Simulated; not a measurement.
## Cs2MnCl4: checking a spin model with pencil and paper

Given the computed couplings of Cs2MnCl4, work out by hand what they imply, and check the program's own numbers.

Method: PBE with U = 4 eV on Mn d; plane-wave spin-polarised DFT, collinear, PAW, exchange couplings from one run's states; PAW set soft_1.

In doubt: couplings from runs with rigid moments are approximate, which bears on exchange couplings and what follows from them.

## 1. The structure

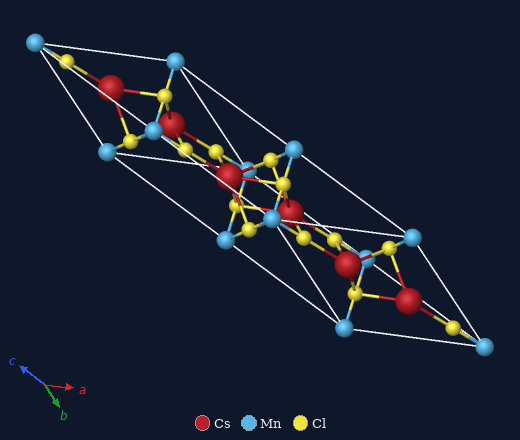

The cell as given, from a free direction (caesium red, manganese blue, chlorine yellow). Some periodic images of atoms are drawn too.

## 2. What the run gave

Contents of input.yaml:

```yaml
crystal:
  lattice:
    - [-2.570092195, 2.570092195, 8.49526363]
    - [2.570092195, -2.570092195, 8.49526363]
    - [5.14018439, 5.14018439, -16.99052726]
  atoms:
    - { symbol: Cs, position: [0.35680237, 0.35680237, 0.0] }
    - { symbol: Cs, position: [0.35680237, 0.35680237, 0.5] }
    - { symbol: Cs, position: [0.64319763, 0.64319763, 0.0] }
    - { symbol: Cs, position: [0.64319763, 0.64319763, 0.5] }
    - { symbol: Mn, position: [0.0, 0.0, 0.0], spin: 4.5 }
    - { symbol: Mn, position: [0.0, 0.0, 0.5], spin: -4.5 }
    - { symbol: Cl, position: [0.14851581, 0.14851581, 0.0] }
    - { symbol: Cl, position: [0.14851581, 0.14851581, 0.5] }
    - { symbol: Cl, position: [0.85148419, 0.85148419, 0.0] }
    - { symbol: Cl, position: [0.85148419, 0.85148419, 0.5] }
    - { symbol: Cl, position: [0.5, 0.0, 0.25] }
    - { symbol: Cl, position: [0.5, 0.0, 0.75] }
    - { symbol: Cl, position: [0.0, 0.5, 0.25] }
    - { symbol: Cl, position: [0.0, 0.5, 0.75] }
magnetization:
  spin_polarized: true
kpoints:
  mp_grid: { grid: [6, 6, 3] }
  band_path:
    path:
      - [0.0, 0.0, 0.0]
      - [-0.5, -0.5, 1.0]
      - [-0.2957629159, -0.7042370841, 1.0]
      - [0.2957629159, -0.2957629159, 0.0]
      - [0.0, 0.0, 0.0]
      - [0.0, 0.0, -0.5]
      - [0.2957629159, -0.2957629159, -0.5]
    npoints: 11
hamiltonian:
  xc: pbe
  hubbard:
    sites: [{ species: Mn, l: d, u_eff: 4.0, starting_ns: occupation_matrices }]
    projectors: ortho-atomic
  pseudopotentials: { kind: paw, paw: { folder: soft_1 } }
scf:
  occupations: { method: fermi_dirac, width: 0.05 }
  lower_state_search: "off"
output:
  write_bands: true
  eigenstates:
    nscf_kmesh: { grid: [10, 10, 5] }
    top_band: c122
    exchange_couplings: { magnetic: [{ species: Mn }] }
checkpoint:
  read: ground.run
```

Launch:

```console
dft run input.yaml --threads 8 --pin off --max-ram 15360MiB --backend cpu --events-out ev --progress --plain --runs-dir out
```

Numbers of over 12 decimals in the logs are rounded to 6 here.

The log of the run:

```text
[...]
k-point 0 ↑: bands = [... 57 lower, 2.3888, 2.4105, 2.4145, 2.6567, 7.1789, 7.6959, 7.7797, 7.8065, ... 15 higher]
  k-point 1 ↑: bands = [... 57 lower, 2.3228, 2.3457, 2.5938, 2.7782, 7.7009, 7.7488, 7.8109, 7.8547, ... 15 higher]
  k-point 2 ↑: bands = [... 57 lower, 2.3162, 2.3776, 2.4242, 2.7643, 7.5398, 7.7348, 7.7733, 7.8095, ... 15 higher]
  k-point 25 ↓: bands = [... 57 lower, 2.2598, 2.3575, 2.5941, 2.8610, 7.7075, 7.7854, 7.8528, 7.9217, ... 15 higher]
Occupation matrices written to <dir>
[key lines of the parts left out:]
SCF converged after 3 iterations
Magnetization: 0.0000 μB (61.0000 up, 61.0000 down)
Free energy (F): -39139.112253 eV
Fermi energy:    5.112897 eV
```

It took 4.7 min on 8 threads of Arm Neoverse V2, shared host; peak memory 8.6 GiB.

No rotation is typed; constrained moments failed or did not fit here, and the run fell back to rigid ones.

This run about the antiferromagnetic state, at rigid moments, gave the couplings below. The convention is E = −Σ J_ij e_i·e_j over ordered pairs of unit vectors, so every pair counts twice and J > 0 favours parallel moments. The Mn atoms that carry the moments see the same couplings, so one of them stands for all; s is +1 for neighbours whose moment is parallel in this state and −1 for opposed ones.

| distance (Å) | neighbours z | s | J (meV) |
| --- | --- | --- | --- |
| 5.14 | 4 | -1 | -2.89 |
| 7.27 | 4 | +1 | -0.101 |

Shells beyond 7.27 Å are left out: from this cut on the running sum stays, over the next shells, within 2.5 % of the sum out to 11.5 Å, so closeness to the program's value is partly built in; the exercise shows the formula.

## 3. The molecular field

Replace the neighbours of one spin by their thermal mean, ⟨e_j⟩ = s_j m ẑ. Since each pair enters the energy twice, the spin feels E = −h e_z with h = 2 J₀ m and J₀ = Σ z s J. A classical unit vector in this field has m = L(h/k_BT), and the Langevin function starts as L(x) ≈ x/3. A solution with m ≠ 0 first appears where 2 J₀/(3 k_BT) = 1.

| distance (Å) | z × s × J | term (meV) | running J₀ (meV) | 2 J₀/3k_B (K) |
| --- | --- | --- | --- | --- |
| 5.14 | 4 × (-1) × (-2.89) | 11.6 | 11.6 | 89.4 |
| 7.27 | 4 × (+1) × (-0.101) | -0.404 | 11.2 | 86.3 |

With k_B = 0.08617 meV/K: T = 2 × 11.16 / (3 × 0.08617) = 86.3 K. The program, summing all shells, gives 86.7 K.

## 4. Energies of other orders

The energy of a collinear order is −Σ z s J a spin, with the signs s of that order. Summed by program over every pair out to 11.5 Å, against the free energies of self-consistent runs at a smearing of 0.05 eV (meV a magnetic atom, above «antiferro q=(0,0,1/2) +−»; q in fractions of the reciprocal vectors of the smallest cell):

| typed order | from the couplings | self-consistent | largest moment (μB) |
| --- | --- | --- | --- |
| antiferro q=(0,1/2,0) +− | 10.8 | 9.02 | 4.48 |
| ferro + | 23.2 | 19.9 | 4.49 |

## 5. Outcome

```
J₀ from the table                     : 11.2 meV
mean-field temperature by hand        : 86.3 K
mean-field temperature of the program : 86.7 K
```

What this shows: The table gives J₀ = 11.2 meV and a mean-field temperature of 86.3 K, 0.50 % from the program's value. Summed by distance, the neighbours at 5.14 Å support the order most, with 11.6 meV. The couplings miss the energies of the other orders by up to 19 %; leaving out the last 1 Å of pairs moves the sums by up to 0.0134 meV. Couplings as large as those listed do not join the spins in all three directions, so the real order hangs on weaker ones, and an isotropic model of layers or chains alone would not order above 0 K. Mean field leaves out fluctuations and overshoots; the program gave no Tyablikov temperature for this state.

What this leaves open: This exercise is set only for crystals whose listed pairs give the program's mean-field value within 4 %, so that agreement is no test of the method. Temperatures are for classical spins of fixed length. Couplings at rigid moments can miss size and sign. Leaving out the upper third of the empty bands moves the rigid couplings of this run by 16 % of the largest, so the sums are far from converged. The cell is a computed entry of a database, at its computed volume; whether it is the phase that this substance takes at low temperature was not checked, so the results belong to this structure alone. Left out of this account: 1 Monte Carlo run that failed a check (kept pairs that miss the full mean field or do not join the spins in all directions, a cold end out of equilibrium, or a doubtful anisotropy). The program's own search for lower states was off in the run that this rests on.

[Logs and program files are shortened in this print: banners, set-up blocks, solver, clock and traceback lines can be left out without a mark of their own.]

[Logs are printed without paths, hosts, clocks, repeated set-up lines and the standing remarks that a program may print on its own settings, such as how far it seeks lower states.]

[Hosts, paths, dates, database ids (printed as entryN), source tags and the programs' standing remarks are cut or masked in the printed files.]

[Where a cell is said to come from a database of computed structures, the database is the Materials Project.]
